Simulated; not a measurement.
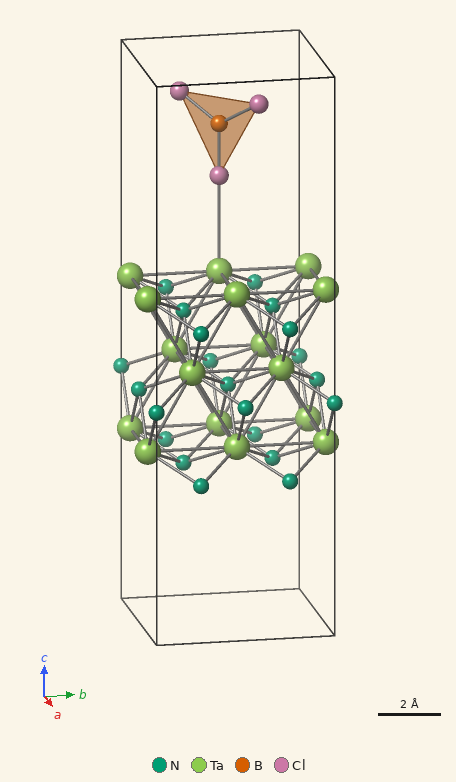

Fig. 1: The input geometry (polyhedral view of the cell of the calculation, with the vacuum cut short, seen slightly off an axis; polyhedra are completed across the faces of the cell). An atom can appear more than once, as a periodic image.

Ta$_{12}$BN$_{12}$Cl$_{3}$: geometry relaxation (part 1 of 3)

The run: geometry relaxation of Ta$_{12}$BN$_{12}$Cl$_{3}$ (slab, 28 atoms in the cell). Method and program: DFT PBE, scalar-relativistic, plane waves, PAW, no spin polarisation.

The structure derives from an entry of the Crystallography Open Database. The input holds or restrains some coordinates. Forces given for the steps count only the free coordinates. It belongs to a series of runs on one base structure; here: 1 BCl3 a cell, donor, over a top Ta site.

### Input
```yaml
crystal:
  lattice:
    - [5.7955432028, 0.0, 0.0]
    - [0.0, 5.9003693593, 0.0]
    - [0.0, 0.0, 26.5865147164]
  atoms:
    - { symbol: "N", position: [0.0, 0.75, 0.3009044279] }
    - { symbol: "N", position: [0.0, 0.25, 0.3009044279] }
    - { symbol: "N", position: [0.5, 0.75, 0.3009044279] }
    - { symbol: "N", position: [0.5, 0.25, 0.3009044279] }
    - { symbol: Ta, position: [0.25, 0.0, 0.3329373953] }
    - { symbol: Ta, position: [0.25, 0.5, 0.3329373953] }
    - { symbol: Ta, position: [0.75, 0.0, 0.3329373953] }
    - { symbol: Ta, position: [0.75, 0.5, 0.3329373953] }
    - { symbol: "N", position: [0.0, 0.5, 0.3970033301] }
    - { symbol: "N", position: [0.0, 0.0, 0.3970033301] }
    - { symbol: "N", position: [0.5, 0.5, 0.3970033301] }
    - { symbol: "N", position: [0.5, 0.0, 0.3970033301] }
    - { symbol: Ta, position: [0.25, 0.75, 0.4299403645] }
    - { symbol: Ta, position: [0.25, 0.25, 0.4299403645] }
    - { symbol: Ta, position: [0.75, 0.75, 0.4299403645] }
    - { symbol: Ta, position: [0.75, 0.25, 0.4299403645] }
    - { symbol: "N", position: [0.0, 0.25, 0.4938269019] }
    - { symbol: "N", position: [0.0, 0.75, 0.4938269019] }
    - { symbol: "N", position: [0.5, 0.25, 0.4938269019] }
    - { symbol: "N", position: [0.5, 0.75, 0.4938269019] }
    - { symbol: Ta, position: [0.25, 0.5, 0.5261341132] }
    - { symbol: Ta, position: [0.25, 0.0, 0.5261341132] }
    - { symbol: Ta, position: [0.75, 0.5, 0.5261341132] }
    - { symbol: Ta, position: [0.75, 0.0, 0.5261341132] }
    - { symbol: B, position: [0.25, 0.5, 0.713070989] }
    - { symbol: Cl, position: [0.0714006748, 0.3123898148, 0.7459824108] }
    - { symbol: Cl, position: [0.4285993252, 0.6876101852, 0.7459786495] }
    - { symbol: Cl, position: [0.25, 0.5, 0.6472481454] }
basis:
  ecutwfc: 420
kpoints:
  mp_grid: { grid: [3, 3, 1] }
hamiltonian:
  xc: pbe
scf:
  occupations: { method: gaussian, width: 0.1 }
output:
  forces: true
  eigenvalues: true
relax:
  adjacent_minimum: "off"
  f_tol: 0.04
  max_steps: 100
  constraints: [{ sites: [0, 1, 2, 3, 4, 5, 6, 7, 8, 9, 10, 11] }]
efield:
  axis: 3
  dipole_correction: true
  ramp_width: 0.04
```

Launched with:
```bash
dft run input.yaml --threads 4 --pin off --max-ram 10240MiB --backend cpu --events-out ev --progress --plain --runs-dir out
```

### Log
```
Warning: the atoms were moved onto the symmetric positions of the space group found under crystal.symmetry.tolerance 1.0e-5 (fractional; no operation is sought that the atoms, as they stand in a round, miss by more than twice it, and no atom is moved by as much as it), and the run uses the moved positions. Before a round's move an operation carried an atom to 1.00e-4 Å from where it should land, the largest such distance. Atom 25 (counting from 0) moved farthest, by 5.00e-5 Å; the longest move in fractions of the cell, of whichever atom, is 0.18 of the tolerance, in 1 round. To run the atoms as typed, lower crystal.symmetry.tolerance until the operations that they miss are no longer found, or set crystal.symmetry.detect: false (a key that needs symmetry detection or time reversal refuses this as the deck is read). The positions used, in the order of the run's atom list: position: [0.0, 0.75, 0.3009044279]; position: [0.0, 0.25, 0.3009044279]; position: [0.5, 0.75, 0.3009044279]; position: [0.5, 0.25, 0.3009044279]; position: [0.25, 0.0, 0.3329373953]; position: [0.25, 0.5, 0.3329373953]; position: [0.75, 0.0, 0.3329373953]; position: [0.75, 0.5, 0.3329373953]; position: [0.0, 0.5, 0.3970033301]; position: [0.0, 0.0, 0.3970033301]; position: [0.5, 0.5, 0.3970033301]; position: [0.5, 0.0, 0.3970033301]; position: [0.25, 0.75, 0.4299403645]; position: [0.25, 0.25, 0.4299403645]; position: [0.75, 0.75, 0.4299403645]; position: [0.75, 0.25, 0.4299403645]; position: [0.0, 0.25, 0.4938269019]; position: [0.0, 0.75, 0.4938269019]; position: [0.5, 0.25, 0.4938269019]; position: [0.5, 0.75, 0.4938269019]; position: [0.25, 0.5, 0.5261341132]; position: [0.25, 0.0, 0.5261341132]; position: [0.75, 0.5, 0.5261341132]; position: [0.75, 0.0, 0.5261341132]; position: [0.25, 0.5, 0.713070989]; position: [0.0714006748, 0.3123898148, 0.74598053015]; position: [0.4285993252, 0.6876101852, 0.74598053015]; position: [0.25, 0.5, 0.6472481454];
Engine: dft, x86_64-unknown-linux-gnu
Pseudopotentials: kind: paw
Pseudopotential: N, paw, valence charge 5, recommended cutoff 420 eV (normal), N.paw
Pseudopotential: Ta, paw, valence charge 13, recommended cutoff 420 eV (normal), Ta.paw
Pseudopotential: B, paw, valence charge 3, recommended cutoff 420 eV (normal), B.paw
Pseudopotential: Cl, paw, valence charge 7, recommended cutoff 420 eV (normal), Cl.paw
Functional definition: PBE
  parameter kappa = 0.804
  parameter beta = 0.06672455060314922
  exchange = pbe_x(kappa = kappa, mu = beta*pi^2/3)
  correlation = pbe_c(beta = beta)
Crystal: 28 atoms, lattice volume = 909.148 Å³
Basis set: ecut = 420 eV, 17773 PW (Γ), exchange–correlation on 80×80×360 points (8 copies of the dense FFT grid, shifted against one another)
Bands: 148, of which v1, the nominal top of the filled ones, is band 120 counted from 1 (119 counted from 0)
Symmetry: 2 space group operations
Space group: P2 (ITA 3), of the structure as read, at distance tolerance 9.7e-5 Å
k-points: 5 of 9
Non-local potential: N, projectors of the file, l = 0: 2, l = 1: 2, l = 2: 1
Non-local potential: Ta, projectors of the file, l = 0: 3, l = 1: 2, l = 2: 2, l = 3: 1
Non-local potential: B, projectors of the file, l = 0: 2, l = 1: 2, l = 2: 1
Non-local potential: Cl, projectors of the file, l = 0: 2, l = 1: 2, l = 2: 2
PAW form: soft (Blöchl's): semilocal exchange-correlation on the pseudo side does not see the compensation charge
PAW one-centre angular grid: N, 110 points (default); XC on 64 Gauss nodes
PAW one-centre angular grid: Ta, 590 points (default); XC on 64 Gauss nodes
PAW one-centre angular grid: B, 110 points (default); XC on 64 Gauss nodes
PAW one-centre angular grid: Cl, 110 points (default); XC on 64 Gauss nodes
Initial density: superposition of atomic densities (neutral atoms: chi_scale 0, normalization atom), corrected by the library's trained network
Initial wavefunctions: pseudopotential atomic-orbital guess
Functional: x = pbe(κ = 0.804, μ = 0.2195149727645171), c = pbe(β = 0.06672455060314922)
SCF iter   1: F=—  HF=-127208.993797 eV  |F-HF|=—  |Δ(HF+E_count)|=         —  Δρ=1.22e-2  dr2=3.33e1  ethr=1.77e-3  p=-0.179 e·Å  D=-3.57e-2 V/Å  ΔV_dip=0.95 eV  dr2_dipole=1.21e1  V_vac-E_F(+/−)=5.99/5.04 eV  ⟨swp⟩=9.0  Hψ=3917  notcnv=0  defer=6
efield: sawtooth ramp at fractional position 0.0034 (placed from the atoms, in the widest stretch of the axis that holds none; the zero of the levels goes with the place), width 0.0400; the density the first Hamiltonian is built on has a dipole p = -0.179 e·Å; the dipole correction subtracts the counter field D = -3.57e-2 V/Å, which shifts the + side's vacuum level by +0.95 eV against the − side's; the planar-averaged density in the ramp window peaks in size at 8.2e-5 e/Å³
preconditioner: auto → LDOS  [metal: Δε(μ)=0.049 eV  Ē_g=8.912 eV  σ=0.100 eV  W_gap=0.27  n_scr=154 (ndim 8)  ℏωp=14.8 eV  f_vac=0.547  D(μ)=12.84/eV (n_scr^D=72)  β→1.0]
SCF iter   2: F=—  HF=-127207.867424 eV  |F-HF|=—  |Δ(HF+E_count)|=    1.13e0  Δρ=1.04e-2  dr2=6.12e0  ethr=1.77e-3  p=0.107 e·Å  D=2.13e-2 V/Å  ΔV_dip=-0.56 eV  dr2_dipole=1.76e0  V_vac-E_F(+/−)=5.11/5.68 eV  ⟨swp⟩=2.8  Hψ=1170  notcnv=0  defer=93
SCF iter   3: F=—  HF=-127207.655339 eV  |F-HF|=—  |Δ(HF+E_count)|=   2.12e-1  Δρ=8.44e-3  dr2=1.26e0  ethr=1.77e-3  p=0.206 e·Å  D=4.10e-2 V/Å  ΔV_dip=-1.09 eV  dr2_dipole=2.34e-1  V_vac-E_F(+/−)=5.25/6.34 eV  ⟨swp⟩=2.8  Hψ=1216  notcnv=0  defer=92
SCF iter   4: F=—  HF=-127207.514077 eV  |F-HF|=—  |Δ(HF+E_count)|=   1.41e-1  Δρ=2.93e-3  dr2=4.53e-1  ethr=5.23e-4  p=0.274 e·Å  D=5.46e-2 V/Å  ΔV_dip=-1.45 eV  dr2_dipole=1.35e-1  V_vac-E_F(+/−)=4.95/6.40 eV  ⟨swp⟩=2.0  Hψ=989  notcnv=0  defer=97
SCF iter   5: F=—  HF=-127207.498600 eV  |F-HF|=—  |Δ(HF+E_count)|=   1.55e-2  Δρ=8.79e-4  dr2=1.29e-2  ethr=1.89e-4  p=0.259 e·Å  D=5.15e-2 V/Å  ΔV_dip=-1.37 eV  dr2_dipole=9.05e-4  V_vac-E_F(+/−)=4.92/6.29 eV  ⟨swp⟩=1.2  Hψ=856  notcnv=0  defer=97
SCF iter   6: F=—  HF=-127207.496265 eV  |F-HF|=—  |Δ(HF+E_count)|=   2.33e-3  Δρ=5.00e-4  dr2=1.41e-2  ethr=5.37e-6  p=0.248 e·Å  D=4.93e-2 V/Å  ΔV_dip=-1.31 eV  dr2_dipole=4.48e-3  V_vac-E_F(+/−)=4.98/6.29 eV  ⟨swp⟩=3.0  Hψ=1233  notcnv=0  defer=97
SCF iter   7: F=—  HF=-127207.495999 eV  |F-HF|=—  |Δ(HF+E_count)|=   2.66e-4  Δρ=2.45e-4  dr2=2.30e-3  ethr=5.37e-6  p=0.252 e·Å  D=5.02e-2 V/Å  ΔV_dip=-1.33 eV  dr2_dipole=6.79e-4  V_vac-E_F(+/−)=4.97/6.30 eV  ⟨swp⟩=1.8  Hψ=678  notcnv=0  defer=97
SCF iter   8: F=—  HF=-127207.496247 eV  |F-HF|=—  |Δ(HF+E_count)|=   2.49e-4  Δρ=1.43e-4  dr2=4.70e-4  ethr=9.57e-7  p=0.256 e·Å  D=5.09e-2 V/Å  ΔV_dip=-1.35 eV  dr2_dipole=1.33e-4  V_vac-E_F(+/−)=4.96/6.31 eV  ⟨swp⟩=2.0  Hψ=848  notcnv=0  defer=97
SCF iter   9: F=—  HF=-127207.496344 eV  |F-HF|=—  |Δ(HF+E_count)|=   9.63e-5  Δρ=8.08e-5  dr2=7.39e-5  ethr=1.96e-7  p=0.253 e·Å  D=5.05e-2 V/Å  ΔV_dip=-1.34 eV  dr2_dipole=1.20e-6  V_vac-E_F(+/−)=4.97/6.31 eV  ⟨swp⟩=2.0  Hψ=921  notcnv=0  defer=97
SCF iter  10: F=-127207.496352 eV  HF=-127207.496365 eV  |F-HF|=1.33e-5  |Δ(HF+E_count)|=   2.15e-5  Δρ=3.83e-5  dr2=2.52e-5  ethr=1.67e-8  p=0.254 e·Å  D=5.05e-2 V/Å  ΔV_dip=-1.34 eV  dr2_dipole=2.19e-6  V_vac-E_F(+/−)=4.97/6.31 eV  ⟨swp⟩=23.4  Hψ=5161  notcnv=0
SCF 1 converged in 10 iterations: F = -127207.496352 eV  dr2 = 2.52e-5
  greatest PAW one-centre occupation: 0.999 electrons in one spin orbital (limit 2), on the Ta atom at site 13 (counted from 0), in its partial waves of l = 0
relax step   1: F+E_penalty+E_count = -127207.49635185 eV  Δ(F+E_penalty+E_count) = +0.000e0 eV  max|allowed force component| = 2.828e-1 eV/Å  Δτ_max = 0.0000 Å  (10 SCF iters, dr2 threshold 4.00e-5 eV, accepted)
Initial density: handed on by an earlier stage of this run
Initial wavefunctions: those handed on with the density
iter 1 solved again at ethr=8.59e-5 eV; its pass at ethr=3.10e-3 eV (dr2=2.06e-1 eV) is discarded
SCF iter   1: F=—  HF=-127207.574651 eV  |F-HF|=—  |Δ(HF+E_count)|=         —  Δρ=6.37e-3  dr2=2.09e-1  ethr=8.59e-5  p=0.254 e·Å  D=5.05e-2 V/Å  ΔV_dip=-1.34 eV  dr2_dipole=2.90e-3  V_vac-E_F(+/−)=4.97/6.32 eV  ⟨swp⟩=2.0  Hψ=3095  notcnv=0  defer=22
efield: sawtooth ramp at fractional position 0.0034 (handed on by an earlier solve), width 0.0400; the density the first Hamiltonian is built on has a dipole p = 0.254 e·Å; the dipole correction subtracts the counter field D = 5.05e-2 V/Å, which shifts the + side's vacuum level by -1.34 eV against the − side's; the planar-averaged density in the ramp window peaks in size at 2.2e-6 e/Å³
preconditioner: auto → LDOS  [insulator: Δε(μ)=0.110 eV  Ē_g=8.926 eV  σ=0.100 eV  W_gap=0.53  n_scr=154 (ndim 8)  ℏωp=14.8 eV  f_vac=0.545  D(μ)=13.34/eV (n_scr^D=76)  ε∞_Penn≈3.7  β→1.0]
SCF iter   2: F=—  HF=-127207.578595 eV  |F-HF|=—  |Δ(HF+E_count)|=   3.94e-3  Δρ=1.71e-3  dr2=4.74e-2  ethr=8.59e-5  p=0.191 e·Å  D=3.80e-2 V/Å  ΔV_dip=-1.01 eV  dr2_dipole=4.24e-3  V_vac-E_F(+/−)=5.30/6.31 eV  ⟨swp⟩=3.0  Hψ=1244  notcnv=0  defer=22
SCF iter   3: F=—  HF=-127207.576387 eV  |F-HF|=—  |Δ(HF+E_count)|=   2.21e-3  Δρ=1.35e-3  dr2=4.32e-2  ethr=1.97e-5  p=0.276 e·Å  D=5.48e-2 V/Å  ΔV_dip=-1.46 eV  dr2_dipole=8.45e-4  V_vac-E_F(+/−)=4.86/6.31 eV  ⟨swp⟩=3.6  Hψ=1484  notcnv=0  defer=26
SCF iter   4: F=—  HF=-127207.567046 eV  |F-HF|=—  |Δ(HF+E_count)|=   9.34e-3  Δρ=5.60e-4  dr2=8.05e-3  ethr=1.80e-5  p=0.243 e·Å  D=4.84e-2 V/Å  ΔV_dip=-1.29 eV  dr2_dipole=3.05e-6  V_vac-E_F(+/−)=5.03/6.32 eV  ⟨swp⟩=3.0  Hψ=971  notcnv=0  defer=26
SCF iter   5: F=—  HF=-127207.565573 eV  |F-HF|=—  |Δ(HF+E_count)|=   1.47e-3  Δρ=1.48e-4  dr2=7.22e-4  ethr=3.35e-6  p=0.233 e·Å  D=4.63e-2 V/Å  ΔV_dip=-1.23 eV  dr2_dipole=6.78e-6  V_vac-E_F(+/−)=5.09/6.32 eV  ⟨swp⟩=3.0  Hψ=1151  notcnv=0  defer=26
SCF iter   6: F=—  HF=-127207.564953 eV  |F-HF|=—  |Δ(HF+E_count)|=   6.19e-4  Δρ=5.59e-5  dr2=9.27e-5  ethr=3.01e-7  p=0.228 e·Å  D=4.54e-2 V/Å  ΔV_dip=-1.21 eV  dr2_dipole=7.52e-6  V_vac-E_F(+/−)=5.11/6.32 eV  ⟨swp⟩=3.0  Hψ=1329  notcnv=0  defer=24
SCF iter   7: F=—  HF=-127207.564947 eV  |F-HF|=—  |Δ(HF+E_count)|=   6.71e-6  Δρ=2.53e-5  dr2=1.29e-5  ethr=3.86e-8  p=0.228 e·Å  D=4.53e-2 V/Å  ΔV_dip=-1.20 eV  dr2_dipole=1.50e-6  V_vac-E_F(+/−)=5.11/6.32 eV  ⟨swp⟩=2.8  Hψ=1056  notcnv=0  defer=24
SCF iter   8: F=-127207.564947 eV  HF=-127207.564948 eV  |F-HF|=7.36e-7  |Δ(HF+E_count)|=   1.08e-6  Δρ=1.17e-5  dr2=2.13e-6  ethr=2.08e-9  p=0.228 e·Å  D=4.53e-2 V/Å  ΔV_dip=-1.20 eV  dr2_dipole=3.74e-9  V_vac-E_F(+/−)=5.11/6.32 eV  ⟨swp⟩=17.6  Hψ=4094  notcnv=0
SCF 2 converged in 8 iterations: F = -127207.564947 eV  dr2 = 2.13e-6
relax step   2: F+E_penalty+E_count = -127207.56494698 eV  Δ(F+E_penalty+E_count) = -6.860e-2 eV  max|allowed force component| = 2.569e-1 eV/Å  Δτ_max = 0.1973 Å  (8 SCF iters, dr2 threshold 5.00e-6 eV, accepted)
[... from here on the SCF iterations and repeated set-up lines of each step are left out, up to the last step ...]
SCF 3 converged in 8 iterations: F = -127207.617470 eV  dr2 = 2.73e-7
relax step   3: F+E_penalty+E_count = -127207.61747037 eV  Δ(F+E_penalty+E_count) = -5.252e-2 eV  max|allowed force component| = 9.858e-2 eV/Å  Δτ_max = 0.1926 Å  (8 SCF iters, dr2 threshold 4.13e-6 eV, accepted)
SCF 4 converged in 11 iterations: F = -127207.648156 eV  dr2 = 2.34e-9
relax step   4: F+E_penalty+E_count = -127207.64815629 eV  Δ(F+E_penalty+E_count) = -3.069e-2 eV  max|allowed force component| = 5.198e-2 eV/Å  Δτ_max = 0.1943 Å  (11 SCF iters, accepted)
SCF 5 converged in 9 iterations: F = -127207.659117 eV  dr2 = 3.68e-8
relax step   5: F+E_penalty+E_count = -127207.65911684 eV  Δ(F+E_penalty+E_count) = -1.096e-2 eV  max|allowed force component| = 1.004e-1 eV/Å  Δτ_max = 0.1141 Å  (9 SCF iters, accepted)
SCF 6 converged in 9 iterations: F = -127207.671555 eV  dr2 = 9.91e-8
relax step   6: F+E_penalty+E_count = -127207.67155495 eV  Δ(F+E_penalty+E_count) = -1.244e-2 eV  max|allowed force component| = 1.321e-1 eV/Å  Δτ_max = 0.1915 Å  (9 SCF iters, dr2 threshold 2.80e-6 eV, accepted)
SCF 7 converged in 7 iterations: F = -127207.678632 eV  dr2 = 1.10e-6
relax step   7: F+E_penalty+E_count = -127207.67863206 eV  Δ(F+E_penalty+E_count) = -7.077e-3 eV  max|allowed force component| = 8.556e-2 eV/Å  Δτ_max = 0.1950 Å  (7 SCF iters, dr2 threshold 1.75e-5 eV, accepted)
SCF 8 converged in 9 iterations: F = -127207.681725 eV  dr2 = 1.30e-8
relax step   8: F+E_penalty+E_count = -127207.68172495 eV  Δ(F+E_penalty+E_count) = -3.093e-3 eV  max|allowed force component| = 3.657e-2 eV/Å  Δτ_max = 0.1671 Å  (9 SCF iters, dr2 threshold 3.07e-6 eV, accepted)
SCF 9 converged in 2 iterations: F = -127207.681725 eV  dr2 = 1.43e-8
relax step   9: F+E_penalty+E_count = -127207.68172495 eV  Δ(F+E_penalty+E_count) = +1.892e-10 eV  max|allowed force component| = 3.658e-2 eV/Å  Δτ_max = 0.0000 Å  (2 SCF iters, accepted)
SCF 10 converged in 9 iterations: F = -127207.682578 eV  dr2 = 3.42e-8
relax step  10: F+E_penalty+E_count = -127207.68257756 eV  Δ(F+E_penalty+E_count) = -8.526e-4 eV  max|allowed force component| = 3.860e-2 eV/Å  Δτ_max = 0.1253 Å  (9 SCF iters, accepted)
```

Cost: the PBE relaxation behind this (28 atoms in its input) took 3 min on 4 threads of Intel Xeon Platinum 8488C (Sapphire Rapids), with a peak memory of 2.8 GiB. The host was shared with other jobs. The program was a development build.
